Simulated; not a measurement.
# K3Ge: single-point calculation

- system: K3Ge (4 atoms in the cell)
- method: DFT PBE, scalar-relativistic, plane waves, PAW, no spin polarisation

The structure derives from a Materials Project entry. It belongs to a series of runs on one base structure; here: no spin polarisation.

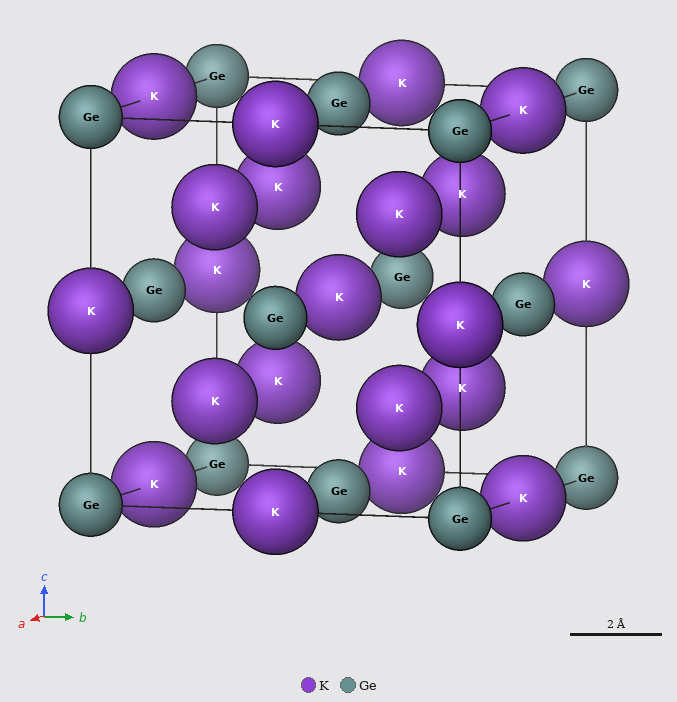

**Figure 1.** The structure (spheres-only view of the cell 4 times as large as that of the calculation, set on its symmetry axes, seen slightly off an axis).

## Input
```yaml
crystal:
  lattice:
    - [0.0, 4.311011, 4.311011]
    - [4.311011, 0.0, 4.311011]
    - [4.311011, 4.311011, 0.0]
  atoms:
    - { symbol: K, position: [0.25, 0.25, 0.25] }
    - { symbol: K, position: [0.75, 0.75, 0.75] }
    - { symbol: K, position: [0.5, 0.5, 0.5] }
    - { symbol: Ge, position: [0.0, 0.0, 0.0] }
basis:
  ecutwfc: 420
kpoints:
  mp_grid: { grid: [8, 8, 8] }
hamiltonian:
  xc: pbe
scf:
  occupations: { method: gaussian, width: 0.1 }
  lower_state_search: "off"
output:
  forces: true
  stress: true
  eigenvalues: true
```

Run on 1 thread of Arm Neoverse V2, 24 GiB of memory available, shared host.

Run as:
```bash
dft run input.yaml --threads 1 --pin off --max-ram 2560MiB --backend cpu --events-out ev --progress --plain --runs-dir out
```

## Output
```
Engine: dft, aarch64-unknown-linux-gnu
Pseudopotentials: kind: paw
Pseudopotential: K, paw, valence charge 9, recommended cutoff 420 eV (normal), K.paw
Pseudopotential: Ge, paw, valence charge 14, recommended cutoff 420 eV (normal), Ge.paw
Functional definition: PBE
  parameter kappa = 0.804
  parameter beta = 0.06672455060314922
  exchange = pbe_x(kappa = kappa, mu = beta*pi^2/3)
  correlation = pbe_c(beta = beta)
Crystal: 4 atoms, lattice volume = 160.239 Å³
Basis set: ecut = 420 eV, 3119 PW (Γ), exchange–correlation on 90×90×90 points (8 copies of the dense FFT grid, shifted against one another)
Bands: 25, of which v1, the nominal top of the filled ones, is band 21 counted from 1 (20 counted from 0)
Symmetry: 48 space group operations
Space group: Fm-3m (ITA 225), of the structure as read, at distance tolerance 5.4e-5 Å
k-points: 29 of 512
Non-local potential: K, projectors of the file, l = 0: 3, l = 1: 2, l = 2: 2
Non-local potential: Ge, projectors of the file, l = 0: 2, l = 1: 2, l = 2: 3, l = 3: 1
PAW form: soft (Blöchl's): semilocal exchange-correlation on the pseudo side does not see the compensation charge
PAW one-centre angular grid: K, 110 points (default); XC on 64 Gauss nodes
PAW one-centre angular grid: Ge, 590 points (default); XC on 64 Gauss nodes
Initial density: superposition of atomic densities (neutral atoms: chi_scale 0, normalization atom), corrected by the library's trained network
Initial wavefunctions: pseudopotential atomic-orbital guess
Functional: x = pbe(κ = 0.804, μ = 0.2195149727645171), c = pbe(β = 0.06672455060314922)
SCF iter   1: F=—  HF=-8907.787314 eV  |F-HF|=—  |Δ(HF+E_count)|=         —  Δρ=8.89e-4  dr2=4.84e-3  ethr=1.77e-3  ⟨swp⟩=6.0  Hψ=3197  notcnv=0
preconditioner: auto → Kerker (q_TF=auto, 2.174 Å⁻¹)  [metal: Δε(μ)=0.003 eV  Ē_g=4.575 eV  σ=0.100 eV  W_gap=0.02  n_scr=26 (ndim 8)  ℏωp=7.8 eV  f_vac=0.000  D(μ)=11.05/eV (n_scr^D=112)]
SCF iter   2: F=—  HF=-8907.784337 eV  |F-HF|=—  |Δ(HF+E_count)|=   2.98e-3  Δρ=6.77e-4  dr2=2.79e-3  ethr=1.18e-5  ⟨swp⟩=2.2  Hψ=1487  notcnv=0
SCF iter   3: F=—  HF=-8907.783817 eV  |F-HF|=—  |Δ(HF+E_count)|=   5.21e-4  Δρ=3.07e-4  dr2=1.60e-4  ethr=6.80e-6  ⟨swp⟩=2.0  Hψ=842  notcnv=0
SCF iter   4: F=—  HF=-8907.783768 eV  |F-HF|=—  |Δ(HF+E_count)|=   4.87e-5  Δρ=1.92e-4  dr2=7.01e-5  ethr=3.90e-7  ⟨swp⟩=2.5  Hψ=1081  notcnv=0
SCF iter   5: F=—  HF=-8907.783827 eV  |F-HF|=—  |Δ(HF+E_count)|=   5.96e-5  Δρ=7.82e-5  dr2=1.55e-5  ethr=1.71e-7  ⟨swp⟩=1.9  Hψ=797  notcnv=0
SCF iter   6: F=—  HF=-8907.783830 eV  |F-HF|=—  |Δ(HF+E_count)|=   2.75e-6  Δρ=5.93e-5  dr2=1.26e-5  ethr=3.78e-8  ⟨swp⟩=2.0  Hψ=1248  notcnv=0
SCF iter   7: F=—  HF=-8907.783827 eV  |F-HF|=—  |Δ(HF+E_count)|=   3.50e-6  Δρ=2.23e-5  dr2=1.64e-6  ethr=3.06e-8  ⟨swp⟩=2.0  Hψ=843  notcnv=0
SCF iter   8: F=—  HF=-8907.783826 eV  |F-HF|=—  |Δ(HF+E_count)|=   5.11e-7  Δρ=5.85e-6  dr2=1.02e-7  ethr=4.01e-9  ⟨swp⟩=2.0  Hψ=847  notcnv=0
SCF iter   9: F=-8907.783826 eV  HF=-8907.783826 eV  |F-HF|=1.44e-9  |Δ(HF+E_count)|=   3.71e-8  Δρ=8.95e-7  dr2=2.50e-9  ethr=2.44e-10  ⟨swp⟩=4.0  Hψ=2141  notcnv=0
SCF 1 converged in 9 iterations: F = -8907.783826 eV  dr2 = 2.50e-9
  greatest PAW one-centre occupation: 0.998 electrons in one spin orbital (limit 2), on the Ge atom at site 3 (counted from 0), in its partial waves of l = 2
SCF converged after 9 iterations
Free energy (F): -8907.783826 eV
Harris-Foulkes:  -8907.783826 eV  (|F-HF|=1.44e-9)
Internal energy: -8907.728142 eV  (E = F + TS)
E sigma→0 (E₀):  -8907.755984 eV
Entropy (-TS):   -0.055684 eV (-13.921 meV/atom)
Fermi energy:    3.981587 eV
--- Per-component energies (eV) ---
  E_band       = -544.989467
  E_kinetic    = 869.261395
  E_local      = -4638.573902  (includes V_loc(G=0)·N_el)
  E_nonlocal   = 454.488215
  E_hartree    = 1860.298939
  E_xc         = -478.078108
  E_vxc        = -555.224512  (∫ρ·V_xc dr)
  E_paw        = -4363.165157  (= ΣΔE_a)
  E_vpaw       = -395.540190  (= ΣTr[D̂ρ^β])
  E_aug_tail   = 0.000275  (compensation charges beyond the density's cutoff)
  E_ewald      = -2611.959799
  E_smearing   = -0.055684  (= −TS)
  E_closure    = 0.000000  (closes the sum)
  Σ components = -8907.783826   (vs F -8907.783826, Δ=0.00e0)
--- Forces (eV/Å), atoms counted from 1 ---
  atom   1  K     -0.00000000     0.00000000     0.00000000
  atom   2  K     -0.00000000    -0.00000000    -0.00000000
  atom   3  K      0.00000000    -0.00000000    -0.00000000
  atom   4  Ge    -0.00000000     0.00000000    -0.00000000
  max |Σ_I F_I| component: 2.08e-17 eV/Å
--- Stress (GPa, compression-positive) ---
        0.060209      -0.000000       0.000000
       -0.000000       0.060209       0.000000
        0.000000       0.000000       0.060209
  P = ⅓ Tr σ = 0.0602 GPa (0.602 kbar)
--- Band table (eV; the first three rows and the last of 29) ---
  k-point 0: bands = ["-27.9514", "-27.1356", "-27.1240", "-19.5881", "-19.5881", "-19.5881", "-19.5863", "-19.5863", "-11.4603", "-11.4603", "-11.4603", "-10.6793", "-10.6793", "-10.6793", "-10.5950", "-10.5950", "-10.5950", "-2.9136", "3.9766", "4.0779", "4.0779", "4.0779", "6.4732", "6.4732", "7.1675"]
  k-point 1: bands = ["-27.9512", "-27.1353", "-27.1245", "-19.5881", "-19.5881", "-19.5880", "-19.5863", "-19.5863", "-11.4614", "-11.4614", "-11.4610", "-10.6758", "-10.6758", "-10.6734", "-10.6024", "-10.5975", "-10.5975", "-2.8901", "3.4264", "4.0589", "4.0589", "4.7440", "6.5450", "6.5450", "7.0682"]
  k-point 2: bands = ["-27.9509", "-27.1343", "-27.1259", "-19.5880", "-19.5880", "-19.5880", "-19.5863", "-19.5863", "-11.4641", "-11.4641", "-11.4624", "-10.6663", "-10.6663", "-10.6596", "-10.6200", "-10.6047", "-10.6047", "-2.8335", "3.0035", "4.0166", "4.0166", "5.3729", "6.7149", "6.7149", "7.0841"]
  k-point 28: bands = ["-27.9500", "-27.1305", "-27.1305", "-19.5880", "-19.5880", "-19.5880", "-19.5863", "-19.5863", "-11.4788", "-11.4639", "-11.4639", "-10.6976", "-10.6677", "-10.6297", "-10.6297", "-10.5963", "-10.5957", "-2.7205", "3.3013", "3.3013", "3.6860", "5.5647", "6.8846", "6.8846", "7.2742"]
```

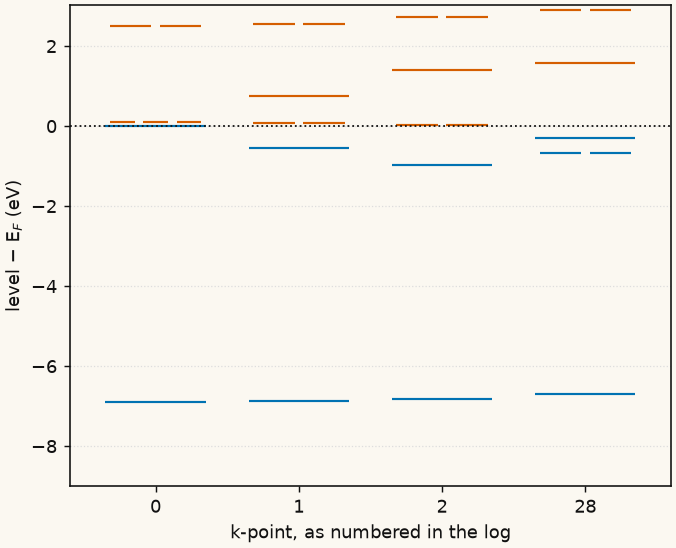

**Figure 2.** Kohn–Sham levels near the Fermi level (dotted) at the few k-points that the log prints; levels within 0.02 eV of each other stand side by side. The system is metallic on the full mesh.

## Key numbers

- outcome: converged
- space group (tolerance 0.01 Å): Fm-3m (225)
- electrons treated: 41
- free energy: −8907.7838 eV
- Fermi energy: 3.982 eV
- gap on the k-point mesh: none (metallic)
- pressure: 0.06 GPa
- largest force (length of the vector): under 0.001 eV/Å
- wall time: 4.6 s
- peak memory: 0.42 GiB
